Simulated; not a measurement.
# Vibrational modes of CO₂

CO₂ (space group P4₂/mnm, No. 136); a = 4.117 Å and c = 4.337 Å. Drawn is one of the zone-centre modes. The arrows give direction and relative size of each atom's displacement. Modes computed with LDA by linear response (a plane-wave cutoff of 1143 eV and 8 × 8 × 8 k-points).

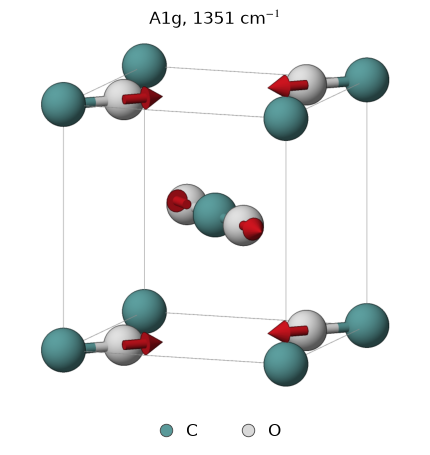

The A1g mode at 1351 cm⁻¹: only O atoms move. It is seen in Raman scattering.

The structure is taken as given: this run doesn't tell whether it is the form that the compound takes at room conditions.

Cost of the run (DFPT phonons and Raman tensors, LDA, CO2, 6 atoms, k-mesh 8×8×8, cutoff 1142.9 eV): 4.6 min of wall time on 16 threads of Arm Neoverse N1, shared host.
